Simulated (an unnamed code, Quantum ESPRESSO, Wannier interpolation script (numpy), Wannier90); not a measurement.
# NaTiS2: anomalous Hall and Nernst conductivities from Wannier functions

Aim: the intrinsic anomalous Hall and Nernst conductivities of NaTiS2, and how far they are converged.

Main program and level: unnamed code; PBEsol, plane waves, spinors with spin–orbit coupling; Wannier interpolation.

## (1) The starting structure

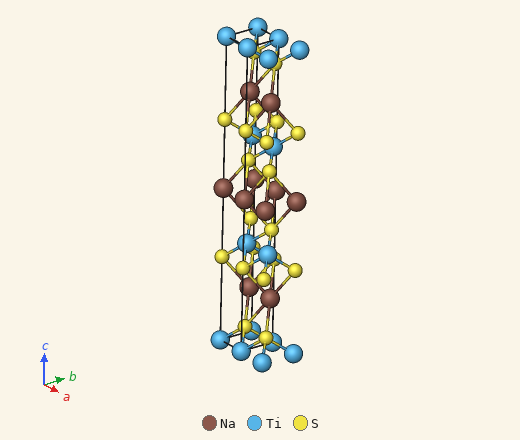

The cell as given, slightly off an axis (sodium brown, titanium blue, sulfur yellow). 2×1×1 cells are drawn. This picture shows the conventional cell, with its axes. Bonds to atoms that aren't drawn are left out. Some periodic images of atoms are drawn too.

The cell is taken from the Crystallography Open Database. 

## (2) SCF on spinors

Without spin–orbit coupling the anomalous Hall conductivity of a collinear magnet vanishes, so the run uses two-component states. It also sets the energy scale for the windows of the Wannier step. With the coupling on, the direction of the moments lowers the symmetry and decides which components may be finite. A path through the zone is solved too, as a test for the model.

Starting order: parallel moments, majority spin along (0.00, 0.00, 1.00).

input.yaml reads:

```yaml
crystal:
  lattice:
    - [1.7345, 1.0014140419, 6.86]
    - [-1.7345, 1.0014140419, 6.86]
    - [0.0, -2.0028280838, 6.86]
  atoms:
    - { symbol: Na, position: [0.5, 0.5, 0.5] }
    - { symbol: Ti, position: [0.0, 0.0, 0.0], spin: 1.0, spin_axis: [0.0, 0.0, 1.0] }
    - { symbol: S, position: [0.274, 0.274, 0.274] }
    - { symbol: S, position: [0.726, 0.726, 0.726] }
kpoints:
  mp_grid: { grid: [6, 6, 6] }
  band_path:
    path:
      - [0.0, 0.0, 0.0]
      - [0.5, 0.5, 0.5]
      - [0.8191268082, 0.1808731918, 0.5]
      - [0.5, -0.1808731918, 0.1808731918]
      - [0.5, 0.0, 0.0]
      - [0.0, 0.0, 0.0]
    npoints: 15
scf:
  occupations: { method: fermi_dirac, width: 0.05 }
  n_extra_bands: 13
  max_iter: 120
hamiltonian:
  xc: pbesol
  pseudopotentials: { kind: nc_fr }
magnetization:
  noncollinear: true
  spin_orbit: true
basis:
  ecutwfc: 840.0
output:
  write_bands: true
  eigenvalues: true
checkpoint:
  write: ck
```

Run with:

```
$ dft run input.yaml --threads 4 --pin off --max-ram 9216MiB --backend cpu --events-out ev --progress --plain --runs-dir out
```

Numbers of over 12 decimals in the logs are rounded to 6 here.

Output:

```text
Warning: basis.ecutwfc = 840 eV is below the records' recommended 1197.300995 eV, and the density's cutoff is lower with it unless basis.ecutrho_ratio is high enough to keep the records' density cutoff: compare with a run at a higher cutoff
basis.fft_grid_basis auto: the FFT boxes are laid along the combinations [[1, 0, -1], [0, 1, -1], [0, 0, 1]] of the cell's own vectors, 3.469, 3.469 and 7.146 Å long. The dense box has 36×36×72 points. Along the cell's own vectors, as sized, it would have 72×72×72, 4.00 times as many. Of the 6 symmetry operations that the crystal satisfies within crystal.symmetry.tolerance (time reversal apart; of a slab, those that  [...]
scf.n_extra_bands = 13 over 33 filled bands (N_el = 33.0): the run solves 46 bands
Engine: dft, x86_64-unknown-linux-gnu
Pseudopotentials: kind: nc_fr
Pseudopotential: Na, nc_fr, valence charge 9, recommended cutoff 1197.300995 eV (normal), Na.nc_fr.paw (PseudoDojo's, or run here from an input of PseudoDojo's: the run reads no file of this project's for it)
Pseudopotential: Ti, nc_fr, valence charge 12, recommended cutoff 1142.878222 eV (normal), Ti.nc_fr.paw (PseudoDojo's, or run here from an input of PseudoDojo's: the run reads no file of this project's for it)
Pseudopotential: S, nc_fr, valence charge 6, recommended cutoff 707.496042 eV (normal), S.nc_fr.paw (PseudoDojo's, or run here from an input of PseudoDojo's: the run reads no file of this project's for it)
Functional definition: PBEsol
  exchange = pbesol_x
  correlation = pbesol_c
Crystal: 4 atoms, lattice volume = 71.493 Å³
Basis set: ecut = 840 eV, 3975 PW (Γ), FFT grids on a1−a3, a2−a3, a3
Bands: 46, of which v1, the nominal top of the filled ones, is band 33 counted from 1 (32 counted from 0)
Symmetry: 6 space group operations + 6 with time reversal
Magnetic group: BNS 166.101 (UNI 1331), of the structure as read, at distance tolerance 4.2e-5 Å
k-points: 32 of 216 (time reversal used)
Projection manifold: j_resolved (fully-relativistic pseudo-atomic orbitals)
Non-local potential: Na, projectors of the file, l = 0: 2, l = 1: 4
Non-local potential: Ti, projectors of the file, l = 0: 2, l = 1: 4, l = 2: 4
Non-local potential: S, projectors of the file, l = 0: 2, l = 1: 4, l = 2: 4
Initial density: superposition of atomic densities (chi_scale 0.1, normalization cell, long waves kept (reshape's long-wave potential 0.30 eV rms))
Starting moments: Σ|m| = 1 μB on 1 of 4 sites
Initial wavefunctions: pseudopotential atomic-orbital guess
Functional: x = pbesol(κ = 0.804, μ = 0.123457), c = pbesol(β = 0.046)
SCF iter   1: F=—  HF=-3460.049160 eV  |F-HF|=—  |Δ(HF+E_count)|=         —  Δρ=5.56e-2  dr2=2.03e0  dr2_m=2.34e-1  ethr=3.10e-3  |M|=6.53e-1 ∫|m|=6.94e-1 μB  |m|>n=0.0e0 m-floor=0.0e0 τ_xc=0.0e0 mc-row=0.0e0  β_m=0.30  ⟨swp⟩=8.7  Hψ=7947  notcnv=0  defer=19
preconditioner: auto → Kerker (q_TF=auto, 2.398 Å⁻¹)  [metal: Δε(μ)=0.018 eV  Ē_g=8.730 eV  σ=0.050 eV  W_gap=0.09  n_scr=16 (ndim 8)  ℏωp=18.1 eV  f_vac=0.000  D(μ)=2.79/eV (n_scr^D=28)]
spin=Noncollinear: Kerker preconditioning applied to the charge; magnetization (m_x, m_y, m_z) channels mix plain (no charge-response kernel on spin).
SCF iter   2: F=—  HF=-3459.739468 eV  |F-HF|=—  |Δ(HF+E_count)|=   3.10e-1  Δρ=3.71e-2  dr2=1.03e0  dr2_m=1.16e-1  ethr=3.10e-3  |M|=6.45e-1 ∫|m|=6.89e-1 μB  |m|>n=0.0e0 m-floor=0.0e0 τ_xc=3.5e-5 mc-row=0.0e0  β_m=0.30  ⟨swp⟩=1.8  Hψ=1786  notcnv=0  defer=55
SCF iter   3: F=—  HF=-3459.437429 eV  |F-HF|=—  |Δ(HF+E_count)|=   3.02e-1  Δρ=1.82e-2  dr2=1.65e-1  dr2_m=5.43e-2  ethr=3.10e-3  |M|=6.47e-1 ∫|m|=6.97e-1 μB  |m|>n=0.0e0 m-floor=0.0e0 τ_xc=6.2e-5 mc-row=0.0e0  β_m=0.30  ⟨swp⟩=3.0  Hψ=2869  notcnv=0  defer=55
SCF iter   4: F=—  HF=-3459.410308 eV  |F-HF|=—  |Δ(HF+E_count)|=   2.71e-2  Δρ=1.45e-2  dr2=6.63e-2  dr2_m=3.44e-2  ethr=5.00e-4  |M|=6.24e-1 ∫|m|=6.70e-1 μB  |m|>n=0.0e0 m-floor=0.0e0 τ_xc=8.4e-5 mc-row=0.0e0  β_m=0.30  ⟨swp⟩=2.9  Hψ=1911  notcnv=0  defer=82
SCF iter   5: F=—  HF=-3459.401198 eV  |F-HF|=—  |Δ(HF+E_count)|=   9.11e-3  Δρ=1.07e-2  dr2=1.23e-2  dr2_m=1.88e-2  ethr=2.01e-4  |M|=6.16e-1 ∫|m|=6.61e-1 μB  |m|>n=0.0e0 m-floor=0.0e0 τ_xc=9.7e-5 mc-row=0.0e0  β_m=0.30  ⟨swp⟩=3.0  Hψ=2093  notcnv=0  defer=77
SCF iter   6: F=—  HF=-3459.402103 eV  |F-HF|=—  |Δ(HF+E_count)|=   9.05e-4  Δρ=8.23e-3  dr2=2.18e-3  dr2_m=1.11e-2  ethr=3.72e-5  |M|=6.07e-1 ∫|m|=6.51e-1 μB  |m|>n=0.0e0 m-floor=0.0e0 τ_xc=1.1e-4 mc-row=0.0e0  β_m=0.30  ⟨swp⟩=2.0  Hψ=2440  notcnv=0  defer=77
SCF iter   7: F=—  HF=-3459.404083 eV  |F-HF|=—  |Δ(HF+E_count)|=   1.98e-3  Δρ=6.37e-3  dr2=2.91e-4  dr2_m=6.65e-3  ethr=6.61e-6  |M|=5.98e-1 ∫|m|=6.40e-1 μB  |m|>n=0.0e0 m-floor=0.0e0 τ_xc=1.2e-4 mc-row=0.0e0  β_m=0.30  ⟨swp⟩=2.3  Hψ=2410  notcnv=0  defer=77
SCF iter   8: F=—  HF=-3459.405007 eV  |F-HF|=—  |Δ(HF+E_count)|=   9.24e-4  Δρ=4.97e-3  dr2=9.50e-5  dr2_m=4.05e-3  ethr=8.82e-7  |M|=5.91e-1 ∫|m|=6.31e-1 μB  |m|>n=0.0e0 m-floor=0.0e0 τ_xc=1.2e-4 mc-row=0.0e0  β_m=0.30  ⟨swp⟩=2.5  Hψ=2623  notcnv=0  defer=77
Mixer restart at iter 8: flushing history
spin-set hold released at iteration 8 (site moments contracting): the magnetisation degrees of freedom join the quasi-Newton model from the next iteration; the mixer history was flushed
SCF iter   9: F=—  HF=-3459.405600 eV  |F-HF|=—  |Δ(HF+E_count)|=   5.93e-4  Δρ=3.91e-3  dr2=8.18e-5  dr2_m=2.50e-3  ethr=2.88e-7  |M|=5.84e-1 ∫|m|=6.24e-1 μB  |m|>n=0.0e0 m-floor=0.0e0 τ_xc=1.3e-4 mc-row=0.0e0  β_m=0.60  ⟨swp⟩=2.2  Hψ=2355  notcnv=0  defer=77
SCF iter  10: F=—  HF=-3459.406648 eV  |F-HF|=—  |Δ(HF+E_count)|=   1.05e-3  Δρ=8.61e-4  dr2=2.63e-5  dr2_m=1.21e-4  ethr=2.48e-7  |M|=5.54e-1 ∫|m|=5.88e-1 μB  |m|>n=0.0e0 m-floor=0.0e0 τ_xc=1.4e-4 mc-row=0.0e0  β_m=0.82  ⟨swp⟩=3.0  Hψ=2791  notcnv=0  defer=77
SCF iter  11: F=—  HF=-3459.406827 eV  |F-HF|=—  |Δ(HF+E_count)|=   1.79e-4  Δρ=5.21e-4  dr2=3.32e-5  dr2_m=4.44e-5  ethr=7.98e-8  |M|=5.33e-1 ∫|m|=5.64e-1 μB  |m|>n=0.0e0 m-floor=0.0e0 τ_xc=1.4e-4 mc-row=0.0e0  β_m=0.91  ⟨swp⟩=3.0  Hψ=2719  notcnv=0  defer=77
SCF iter  12: F=—  HF=-3459.406942 eV  |F-HF|=—  |Δ(HF+E_count)|=   1.14e-4  Δρ=2.36e-4  dr2=4.88e-5  dr2_m=6.79e-6  ethr=7.98e-8  |M|=5.09e-1 ∫|m|=5.37e-1 μB  |m|>n=0.0e0 m-floor=0.0e0 τ_xc=1.4e-4 mc-row=0.0e0  β_m=0.79  ⟨swp⟩=3.0  Hψ=2887  notcnv=0  defer=77
SCF iter  13: F=—  HF=-3459.406961 eV  |F-HF|=—  |Δ(HF+E_count)|=   1.98e-5  Δρ=1.13e-4  dr2=4.84e-6  dr2_m=2.09e-6  ethr=7.98e-8  |M|=4.94e-1 ∫|m|=5.20e-1 μB  |m|>n=0.0e0 m-floor=0.0e0 τ_xc=1.4e-4 mc-row=0.0e0  β_m=0.90  ⟨swp⟩=2.8  Hψ=2532  notcnv=0  defer=77
SCF iter  14: F=—  HF=-3459.406968 eV  |F-HF|=—  |Δ(HF+E_count)|=   6.91e-6  Δρ=2.74e-5  dr2=2.69e-6  dr2_m=3.17e-8  ethr=1.47e-8  |M|=4.81e-1 ∫|m|=5.06e-1 μB  |m|>n=0.0e0 m-floor=0.0e0 τ_xc=1.3e-4 mc-row=0.0e0  β_m=0.95  ⟨swp⟩=3.0  Hψ=2724  notcnv=0  defer=77
SCF iter  15: F=—  HF=-3459.406968 eV  |F-HF|=—  |Δ(HF+E_count)|=   5.49e-7  Δρ=1.12e-5  dr2=2.68e-7  dr2_m=2.06e-8  ethr=8.16e-9  |M|=4.83e-1 ∫|m|=5.08e-1 μB  |m|>n=0.0e0 m-floor=0.0e0 τ_xc=1.3e-4 mc-row=0.0e0  β_m=0.97  ⟨swp⟩=2.0  Hψ=1725  notcnv=0  defer=77
SCF iter  16: F=—  HF=-3459.406968 eV  |F-HF|=—  |Δ(HF+E_count)|=   1.74e-9  Δρ=6.18e-6  dr2=6.84e-9  dr2_m=6.26e-9  ethr=3.03e-10  |M|=4.82e-1 ∫|m|=5.07e-1 μB  |m|>n=0.0e0 m-floor=0.0e0 τ_xc=1.3e-4 mc-row=0.0e0  β_m=0.99  ⟨swp⟩=12.1  Hψ=5853  notcnv=0
SCF iter  17: F=—  HF=-3459.406968 eV  |F-HF|=—  |Δ(HF+E_count)|=   2.40e-8  Δρ=1.83e-6  dr2=4.68e-10  dr2_m=5.52e-10  ethr=2.07e-11  |M|=4.82e-1 ∫|m|=5.06e-1 μB  |m|>n=0.0e0 m-floor=0.0e0 τ_xc=1.3e-4 mc-row=0.0e0  β_m=0.99  ⟨swp⟩=3.9  Hψ=4008  notcnv=0
SCF iter  18: F=-3459.406968 eV  HF=-3459.406968 eV  |F-HF|=2.77e-11  |Δ(HF+E_count)|=   2.16e-9  Δρ=2.97e-7  dr2=2.90e-11  dr2_m=1.46e-11  ethr=1.42e-12  |M|=4.81e-1 ∫|m|=5.06e-1 μB  |m|>n=0.0e0 m-floor=0.0e0 τ_xc=1.3e-4 mc-row=0.0e0  ⟨swp⟩=4.4  Hψ=4356  notcnv=0
SCF 1 converged in 18 iterations: F = -3459.406968 eV  dr2 = 2.90e-11
NSCF: frozen V_eff on 76 k-points
SCF converged after 18 iterations
Magnetization: |M| = 0.4813 μB,  M = (+0.0000, +0.0000, +0.4813) μB
Absolute magnetization: 0.5062 μB (∫|m|)
  site 0: m = (+0.0000, +0.0000, +0.0052) μB, |m| = 0.0052 μB  (R = 1.23 Å)
  site 1: m = (-0.0000, +0.0000, +0.3122) μB, |m| = 0.3122 μB  (R = 0.97 Å)
  site 2: m = (+0.0000, +0.0000, +0.0033) μB, |m| = 0.0033 μB  (R = 0.97 Å)
  site 3: m = (-0.0000, +0.0000, +0.0033) μB, |m| = 0.0033 μB  (R = 0.97 Å)
Free energy (F): -3459.406968 eV
Harris-Foulkes:  -3459.406968 eV  (|F-HF|=2.77e-11)
Internal energy: -3459.383574 eV  (E = F + TS)
E sigma→0 (E₀):  -3459.395271 eV
Entropy (-TS):   -0.023393 eV (-5.848 meV/atom)
Fermi energy:    9.020055 eV
--- Per-component energies (eV) ---
  E_band       = -383.279012
  E_kinetic    = 1610.396280
  E_local      = -3146.939812  (includes V_loc(G=0)·N_el)
  E_nonlocal   = -304.504871
  E_hartree    = 1066.393460
  E_xc         = -595.196384
  E_vxc        = -675.017700  (∫ρ·V_xc dr)
  E_ewald      = -2089.532248
  E_smearing   = -0.023393  (= −TS)
  E_closure    = -0.000000  (closes the sum)
  Σ components = -3459.406968   (vs F -3459.406968, Δ=0.00e0)
--- Band table (eV; the first three rows and the last of 32) ---
  k-point 0: bands = [... 29 lower, 7.6068, 7.6667, 7.6829, 8.7037, 8.7077, 8.9616, 9.0730, 9.0750, ... 9 higher]
  k-point 1: bands = [... 29 lower, 6.8721, 7.0100, 7.0334, 8.8331, 9.1704, 9.3899, 9.4921, 9.6693, ... 9 higher]
  k-point 2: bands = [... 29 lower, 6.1266, 6.3775, 6.4227, 8.6217, 8.9465, 9.8411, 10.1247, 10.1834, ... 9 higher]
  k-point 31: bands = [... 29 lower, 7.5788, 7.6395, 7.6560, 8.7099, 8.7138, 9.0775, 9.0816, 9.9174, ... 9 higher]
```

Run time: 61 s. Hardware: 4 threads of Intel Xeon at 2.70GHz, shared host; peak memory 1.1 GiB; 3.8 min of CPU time.

Numbers from this step:

```
Fermi energy  : 9.020 eV
magnetization : 0.4813 μB
```

Spin moment about the atom, smooth weight 0.5 Å wide by atom:

| atom | x (μB) | y (μB) | z (μB) | size |
| --- | --- | --- | --- | --- |
| Na1 | 0.000 | 0.000 | 0.005 | 0.005 |
| Ti2 | 0.000 | 0.000 | 0.324 | 0.324 |
| S3 | 0.000 | 0.000 | 0.025 | 0.025 |
| S4 | 0.000 | 0.000 | 0.025 | 0.025 |

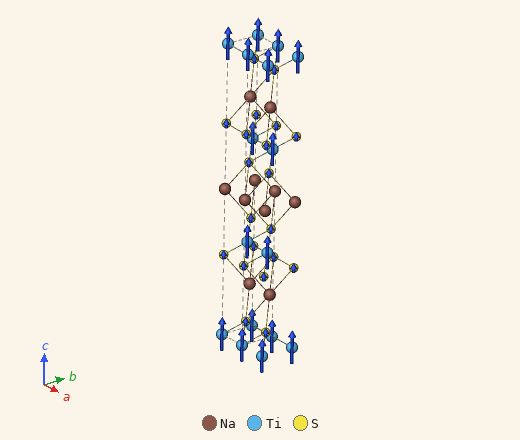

Spin moment about the atom, smooth weight 0.5 Å wide as arrows, the longest 0.324 μB. Each arrow also spans its atom, so small moments look longer than they are. Bonds to atoms that aren't drawn are left out. 2×1×1 conventional cells are drawn. Some periodic images of atoms are drawn too.

The run ends ferromagnetic, in the typed pattern.

The cutoff lies under the one recommended for these potentials, to save time; total energies need not be converged at it.

## (3) The Wannier set

Hall sums need up to millions of k-points, far too many to solve directly. Wannier functions carry the Hamiltonian from a coarse mesh to any point. States in the frozen window are kept exactly on the mesh, and the wide outer window gives the s and p orbitals states to project on.

Trial orbitals: Ti 4s, Ti 3d, S 3s and S 3p (28 spinor functions). The windows are counted from the Fermi energy of the run before: outer to 10.0 eV above it, frozen to 2.0 eV.

input.yaml, the sections that differ from step 2:

```yaml
kpoints:
  mp_grid: { grid: [6, 6, 6] }
checkpoint:
  read: ck
  post_process_only: true
output:
  wannier:
    kmesh: [4, 4, 4]
    projections:
      - { species: Ti, l: s, shell: 4 }
      - { species: Ti, l: d, shell: 3 }
      - { species: S, l: s, shell: 3 }
      - { species: S, l: p, shell: 3 }
    seedname: w
    disentanglement:
      window: [-6.27, 19.02]
      frozen_window: [-6.27, 11.02]
      conv_tol: 1.0e-07
      mix: 1.0
    minimise: true
    conv_tol: 1.0e-05
    max_iter: 1500
    write_tb: true
    ahc: { kmesh: [16, 16, 16], sigma_tolerance_s_per_cm: 50.0 }
# crystal, scf, hamiltonian, magnetization, basis: as in step 2
```

Output:

```text
[...]
Crystal: 4 atoms, lattice volume = 71.493 Å³
Basis set: ecut = 840 eV, 3975 PW (Γ), FFT grids on a1−a3, a2−a3, a3
Bands: 46, of which v1, the nominal top of the filled ones, is band 33 counted from 1 (32 counted from 0)
Symmetry: 6 space group operations + 6 with time reversal
[...]
k-points: 32 of 216 (time reversal used)
Projection manifold: j_resolved (fully-relativistic pseudo-atomic orbitals)
[...]
Stability of the state it starts from, as read at its close in the noncollinear treatment: not read negative (Ritz values of 1 − χ₀K, real part plus size of imaginary part, from 0.18 to 0.20, by its mixing steps under the symmetry group of the SCF that read it)
Starting moments: Σ|m| = 1 μB on 1 of 4 sites; this step starts from the density that it was given
[...]
NSCF: frozen V_eff on 32 k-points
SCF 1: post-processed at a frozen density
[...]
WARN: eigensolver did not converge (k=1): 1 band(s) unlocked after 20 sweeps at ethr=1.39e-12 eV (storage-precision floor; scheduled 1.00e-12 eV) (lowest unlocked band 44, counted from 0; max residual 5.85e-6 eV among the unlocked bands, 5.85e-6 eV over every band; other slots of this pass that fall short are told together in one closing line; warning suppressed until the next SCF loop or pass starts)
WARN: eigensolver did not converge in 8 slots of this pass, the one above among them; of largest residual over every band (k=13): 2 band(s) unlocked (lowest unlocked band 44, counted from 0; max residual 1.12e-4 eV among the unlocked bands, 1.12e-4 eV over every band); of lowest unlocked band (k=1): band 44
the Wannier pass solved 16 of the 64 points of its mesh, and has the states at the others by symmetry: states obtained by the crystal's operations at points that were solved too leave a residual of 4.12e-13 eV (read by the count's bands and the next), within 1.11e-5 eV
[...]
post-processed at a frozen density (a non-self-consistent diagonalisation pass)
Frozen density: held to its close (this run's Kohn–Sham map moves it by 0.998 times the closing residual that it is held to, a close tighter than 2.5e-8 e/Å³ being held as that figure; up to 4 times is held)
Magnetization: |M| = 0.4813 μB,  M = (+0.0000, +0.0000, +0.4813) μB
Absolute magnetization: 0.5062 μB (∫|m|)
  site 0: m = (-0.0000, +0.0000, +0.0052) μB, |m| = 0.0052 μB  (R = 1.23 Å)
  site 1: m = (-0.0000, +0.0000, +0.3122) μB, |m| = 0.3122 μB  (R = 0.97 Å)
  site 2: m = (-0.0000, +0.0000, +0.0033) μB, |m| = 0.0033 μB  (R = 0.97 Å)
  site 3: m = (+0.0000, +0.0000, +0.0033) μB, |m| = 0.0033 μB  (R = 0.97 Å)
Free energy (F): -3459.406968 eV
[...]
Internal energy: -3459.383574 eV  (E = F + TS)
E sigma→0 (E₀):  -3459.395271 eV
Entropy (-TS):   -0.023393 eV (-5.848 meV/atom)
Fermi energy:    9.020055 eV
[...]
--- Band table (eV; the first three rows and the last of 32) ---
  k-point 0: bands = [... 29 lower, 7.6068, 7.6667, 7.6829, 8.7037, 8.7077, 8.9616, 9.0730, 9.0750, ... 9 higher]
  k-point 1: bands = [... 29 lower, 6.8721, 7.0100, 7.0334, 8.8331, 9.1704, 9.3899, 9.4921, 9.6693, ... 9 higher]
  k-point 2: bands = [... 29 lower, 6.1266, 6.3775, 6.4227, 8.6217, 8.9465, 9.8411, 10.1247, 10.1834, ... 9 higher]
  k-point 31: bands = [... 29 lower, 7.5788, 7.6395, 7.6560, 8.7099, 8.7138, 9.0775, 9.0816, 9.9174, ... 9 higher]
Wannier search: line search 1 of at most 1500: gauge-dependent spread (as the search counts it) 55.9348671 Å², largest recent change 1.8e1 Å² and fall left 1.4e1 Å² against conv_tol 1.0e-5 Å², 0 stops escaped
WARN: <dir> 3042 periodic images of 2846 elements of H(R) lie 4.88e-4 to 1.95e-3 Å beyond their element's nearest image, near the 9.77e-4 Å window within which an element is shared among its images; whether they share it moves the interpolated H(k) by 2.0e-1 eV (Frobenius norm, root mean square over the Brillouin zone); at the model's own mesh points H(k) does not change
```

Wall time 69 s (4 threads); peak memory 0.93 GiB; 4.2 min of CPU time.

This step gave:

```
gauge-invariant spread                         : 45.54 Å²
total spread                                   : 55.75 Å²
line searches of the spread                    : 58
subspace iterations                            : 325
mean miss of frozen states between mesh points : 0.008154 eV
```

w.ahc.toml

```text
mesh = [16, 16, 16]
sigma_tolerance_s_per_cm = 50.0
# the errors of sigma are of its sum over the zone: they say nothing of the Wannier model that is summed
dis_n_iter = 325
dis_converged = true
minimise_n_iter = 58
minimise_converged = true
minimise_end = "settled"
b_vectors_match_mmn = true
fermi_source = "both-meshes"

[[fermi]]
fermi_ev = 9.0102
sigma_source = "wannier-interpolation"
sigma_s_per_cm = [-7.9648, 6.8247, -52.9092]

[fermi.scan]
fermi_ev = 9.0102
bz_sum = "stratified"
sigma_s_per_cm = [-7.9648, 6.8247, -52.9092]
sigma_error_s_per_cm = [6.2617, 6.1299, 18.1971]
stratified_sigma_s_per_cm = [-7.9648, 6.8247, -52.9092]
stratified_standard_error_s_per_cm = [6.2617, 6.1299, 18.1971]
near_crossing_error_s_per_cm = 37.6274
filled_states_min_max = [16, 19]
cells_refined = 0

[fermi.scan.terms_ang2]
omega_bar = [-0.0009, -0.0013, 0.0011]
d_a = [-0.0032, 0.0014, -0.0001]
d_d = [0.0276, -0.0201, 0.1544]
```

The run warns that some states missed the solver's threshold; the test on the path below shows whether that reached the model.

(Part 1 of 2 ends here.)

[Logs and program files are shortened in this print: banners, set-up blocks, solver, clock and traceback lines can be left out without a mark of their own.]

[Logs are printed without paths, hosts, clocks, repeated set-up lines and the standing remarks that a program may print on its own settings, such as how far it seeks lower states.]

[Hosts, paths, dates, database ids (printed as entryN), source tags and the programs' standing remarks are cut or masked in the printed files.]

[Where a cell is said to come from a database of computed structures, the database is the Materials Project.]

[Lattice constants of own cells that a recipe calls measured were typed without a cited source.]

[This study's Quantum ESPRESSO runs used version 7.5.]
